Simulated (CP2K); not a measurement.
# C2H5F (SMILES CCF) at SVWN5/aug-cc-pVDZ

What is the energy change on altering one bond length of C2H5F at SVWN5/aug-cc-pVDZ? 

Program for the calculation: CP2K 2026.2.

1 further run of the same task is left out (it didn't finish).

**Experimental background.**

NIST CCCBDB quotes, for the gas: dipole moment 1.96 D.

How close the calculation comes is told below.

### 1 The structure to begin with

C2H5F has 8 atoms, charge 0, and is taken as a singlet. As SMILES, `CCF`. Geometry: relaxed at PBE0-D4/def2-TZVP.

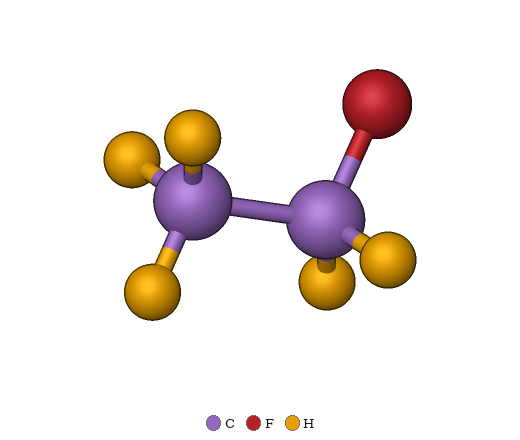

Viewed from a chosen angle; carbon purple, fluorine red, hydrogen amber.

### 2 The energy at SVWN5/aug-cc-pVDZ

job.inp

```
&FORCE_EVAL
 METHOD Quickstep
 &DFT
  BASIS_SET_FILE_NAME ./aug_cc_pvdz.basis
  POTENTIAL_FILE_NAME POTENTIAL
  ! Quickstep
  &QS
   METHOD GAPW
   EPS_DEFAULT 1.0E-10
  &END QS
  ! plane-wave cutoff in Ry
  &MGRID
   CUTOFF 280
   REL_CUTOFF 50
   NGRIDS 4
  &END MGRID
  &POISSON
   PERIODIC NONE
   POISSON_SOLVER WAVELET
  &END POISSON
  ! self-consistent field
  &SCF
   SCF_GUESS ATOMIC
   EPS_SCF 1.0E-06
   MAX_SCF 40
   &OT
    MINIMIZER DIIS
    PRECONDITIONER FULL_ALL
   &END OT
   &OUTER_SCF
    EPS_SCF 1.0E-06
    MAX_SCF 10
   &END OUTER_SCF
  &END SCF
  ! functional
  &XC
   &XC_FUNCTIONAL
    &LDA_X
    &END LDA_X
    &LDA_C_VWN
    &END LDA_C_VWN
   &END XC_FUNCTIONAL
  &END XC
  &PRINT
   &MOMENTS
    PERIODIC F
    REFERENCE COM
    MAX_MOMENT 1
   &END MOMENTS
   &MO_CUBES
    NLUMO 1
    NHOMO -1
    WRITE_CUBE F
   &END MO_CUBES
   &LOWDIN ON
   &END LOWDIN
   &HIRSHFELD OFF
   &END HIRSHFELD
  &END PRINT
 &END DFT
 &SUBSYS
  &CELL
   ABC 14.7 14.7 14.7
   PERIODIC NONE
  &END CELL
  &COORD
   C      6.808600     7.936150     7.098200
   C      7.618700     6.770150     7.593300
   F      8.903600     7.182850     7.909300
   H      5.796400     7.606650     6.850200
   H      7.258900     8.367750     6.202400
   H      6.740000     8.712250     7.862600
   H      7.704300     5.987750     6.833000
   H      7.184000     6.333250     8.497600
  &END COORD
  &KIND C
   BASIS_SET aug-cc-pVDZ
   POTENTIAL ALL
   LEBEDEV_GRID 194
   RADIAL_GRID 100
  &END KIND
  &KIND F
   BASIS_SET aug-cc-pVDZ
   POTENTIAL ALL
   LEBEDEV_GRID 194
   RADIAL_GRID 100
  &END KIND
  &KIND H
   BASIS_SET aug-cc-pVDZ
   POTENTIAL ALL
   LEBEDEV_GRID 194
   RADIAL_GRID 100
  &END KIND
 &END SUBSYS
&END FORCE_EVAL

&GLOBAL
 PROJECT_NAME job
 RUN_TYPE ENERGY
 PRINT_LEVEL MEDIUM
&END GLOBAL
```

The run is started by

```bash
$ OMP_NUM_THREADS=1 cp2k.psmp -i job.inp > job.out 2>&1
```

The program printed:

```text
CP2K| version string:                                       CP2K version 2026.2
[...]
 GLOBAL| Method name                                                        CP2K
[...]
 GLOBAL| Run type                                                         ENERGY
[...]
 DFT| Spin restricted Kohn-Sham (RKS) calculation                            RKS
 DFT| Multiplicity                                                             1
[...]
 DFT| Charge                                                                   0
[...]
 FUNCTIONAL| LDA_X:
[...]
 FUNCTIONAL| LDA_C_VWN:
[...]
 QS| Method:                                                                GAPW
[...]
 QS| Density cutoff [a.u.]:                                                140.0
[...]
 QS| Relative density cutoff [a.u.]:                                        25.0
[...]
                             - Atoms:                                          8
[...]
                             - Spherical basis functions:                    114
[...]
 Number of electrons:                                                         26
[...]
     1 OT DIIS     0.15E+00    2.8     0.49037959      -153.1448890240 -1.53E+02
[...]
    11 OT DIIS     0.15E+00    2.2     0.00000045      -177.6790956651 -2.02E-10
  *** SCF run converged in    11 steps ***
[...]
  Overlap energy of the core charge distribution:               0.00000417932765
  Self energy of the core charge distribution:               -169.84125271724756
  Core Hamiltonian energy:                                    -16.93023689022773
  Hartree energy:                                              46.24761510173842
  Exchange-correlation energy:                                 -8.72753242192433
[...]
                     Mulliken Population Analysis
 #  Atom  Element  Kind  Atomic population                           Net charge
       1     C        1          5.444883                              0.555117
       2     C        1          5.078734                              0.921266
       3     F        2          9.353806                             -0.353806
       4     H        3          1.157975                             -0.157975
       5     H        3          1.186465                             -0.186465
       6     H        3          1.186642                             -0.186642
       7     H        3          1.295783                             -0.295783
       8     H        3          1.295712                             -0.295712
 # Total charge                             26.000000                  0.000000
[...]
  Dipole moment [Debye]
    X= -0.1786165E+01 Y= -0.3357338E+00 Z= -0.4886261E+00  Total=      1.8819826
[...]
 WARNING : did not converge in ot_eigensolver
 number of iterations          299  exceeded maximum
 current gradient / target gradient   2.1457383799244087E-004  /    1.0000000000000001E-005
[...]
 HOMO - LUMO gap [eV] :    7.282774
 ENERGY| Total FORCE_EVAL ( QS ) energy [hartree]           -177.679095665137794
[...]
```

Run time: 2 min. Hardware: 1 thread of Arm Neoverse V1, shared host; peak memory 1.1 GiB.

### 3 The distorted shape at the same level

qs.inp

```
&GLOBAL
 PROJECT qs
 RUN_TYPE ENERGY
 PRINT_LEVEL MEDIUM
&END

&FORCE_EVAL
 METHOD QUICKSTEP
 &DFT
  BASIS_SET_FILE_NAME ./aug_cc_pvdz.basis
  POTENTIAL_FILE_NAME POTENTIAL
  ! Quickstep
  &QS
   METHOD GAPW
   EPS_DEFAULT 1.0E-10
  &END
  &MGRID
   CUTOFF 280
   REL_CUTOFF 50
   NGRIDS 4
  &END
  ! cluster boundary conditions
  &POISSON
   PERIODIC NONE
   POISSON_SOLVER WAVELET
  &END
  &SCF
   SCF_GUESS ATOMIC
   EPS_SCF 1.0E-06
   MAX_SCF 30
   &OT
    MINIMIZER CG
    PRECONDITIONER FULL_SINGLE_INVERSE
   &END
   &OUTER_SCF
    EPS_SCF 1.0E-06
    MAX_SCF 8
   &END
  &END
  &XC
   &XC_FUNCTIONAL
    &LDA_X
    &END
    &LDA_C_VWN
    &END
   &END
  &END
  &PRINT
   &MOMENTS
    PERIODIC F
    REFERENCE COM
    MAX_MOMENT 1
   &END
   &MO_CUBES
    NLUMO 1
    NHOMO -1
    WRITE_CUBE F
   &END
   &LOWDIN ON
   &END
   &HIRSHFELD OFF
   &END
  &END
 &END
 &SUBSYS
  &CELL
   ABC 14.7 14.7 14.7
   PERIODIC NONE
  &END
  &COORD
   C     -0.656833     0.351117     0.183265
   C      0.153267    -0.814883     0.678365
   F      1.438167    -0.402183     0.994365
   H     -1.669033     0.021617    -0.064735
   H      0.018600     0.998500    -1.160400
   H     -0.725433     1.127217     0.947665
   H      0.238867    -1.597283    -0.081935
   H     -0.281433    -1.251783     1.582665
  &END
  &TOPOLOGY
   &CENTER_COORDINATES
   &END
  &END
  &KIND C
   BASIS_SET aug-cc-pVDZ
   POTENTIAL ALL
   LEBEDEV_GRID 194
   RADIAL_GRID 100
  &END
  &KIND F
   BASIS_SET aug-cc-pVDZ
   POTENTIAL ALL
   LEBEDEV_GRID 194
   RADIAL_GRID 100
  &END
  &KIND H
   BASIS_SET aug-cc-pVDZ
   POTENTIAL ALL
   LEBEDEV_GRID 194
   RADIAL_GRID 100
  &END
 &END
&END
```

The run is started by

```bash
$ OMP_NUM_THREADS=1 cp2k.psmp -i qs.inp -o qs.out
```

The program printed:

```text
CP2K| version string:                                       CP2K version 2026.2
[...]
 GLOBAL| Method name                                                        CP2K
[...]
 GLOBAL| Run type                                                         ENERGY
[...]
 DFT| Spin restricted Kohn-Sham (RKS) calculation                            RKS
 DFT| Multiplicity                                                             1
[...]
 DFT| Charge                                                                   0
[...]
 FUNCTIONAL| LDA_X:
[...]
 FUNCTIONAL| LDA_C_VWN:
[...]
 QS| Method:                                                                GAPW
[...]
 QS| Density cutoff [a.u.]:                                                140.0
[...]
 QS| Relative density cutoff [a.u.]:                                        25.0
[...]
                             - Atoms:                                          8
[...]
                             - Spherical basis functions:                    114
[...]
 Number of electrons:                                                         26
[...]
     1 OT CG       0.80E-01    2.8     0.59169117      -151.2970275733 -1.51E+02
[...]
     8 OT CG       0.66E-02    2.3     0.00000080      -177.6109837669 -3.07E-11
  *** SCF run converged in     8 steps ***
[...]
  Overlap energy of the core charge distribution:               0.00000333643435
  Self energy of the core charge distribution:               -169.84125271724756
  Core Hamiltonian energy:                                    -17.24143040471445
  Hartree energy:                                              46.52477093227785
  Exchange-correlation energy:                                 -8.60287756897483
[...]
                     Mulliken Population Analysis
 #  Atom  Element  Kind  Atomic population                           Net charge
       1     C        1          5.821803                              0.178197
       2     C        1          5.074033                              0.925967
       3     F        2          9.351040                             -0.351040
       4     H        3          1.182290                             -0.182290
       5     H        3          0.791248                              0.208752
       6     H        3          1.208364                             -0.208364
       7     H        3          1.283504                             -0.283504
       8     H        3          1.287718                             -0.287718
 # Total charge                             26.000000                 -0.000000
[...]
  Dipole moment [Debye]
    X= -0.1865455E+01 Y= -0.5994272E+00 Z= -0.1078245E+00  Total=      1.9623612
[...]
 HOMO - LUMO gap [eV] :    5.891731
 ENERGY| Total FORCE_EVAL ( QS ) energy [hartree]           -177.610983766872209
[...]
```

It took 6.6 min on 1 thread of Arm Neoverse V1, shared host; peak memory 1.1 GiB.

### 4 Summary of results

Level: SVWN5/aug-cc-pVDZ.

| quantity | value |
| --- | --- |
| first shape: total energy | -177.67910 Eh |
| first shape: dipole moment | 1.88 D |
| first shape: HOMO energy | -7.74 eV |
| first shape: LUMO energy | -0.46 eV |
| first shape: HOMO–LUMO gap | 7.28 eV |
| distorted shape: total energy | -177.61098 Eh |
| distorted shape: dipole moment | 1.96 D |
| distorted shape: HOMO energy | -7.48 eV |
| distorted shape: LUMO energy | -1.59 eV |
| distorted shape: HOMO–LUMO gap | 5.89 eV |
| energy change with the C1–H5 bond stretched from 1.092 to 1.637 Å | 1.853 eV |

With the C1–H5 bond stretched from 1.092 to 1.637 Å the energy rises by 1.85 eV (43 kcal/mol). The first shape isn't relaxed at this level, so the change isn't measured from a minimum. The measured dipole moment is 1.96 D (NIST CCCBDB); the computed value is 0.08 D (4 %) too low.
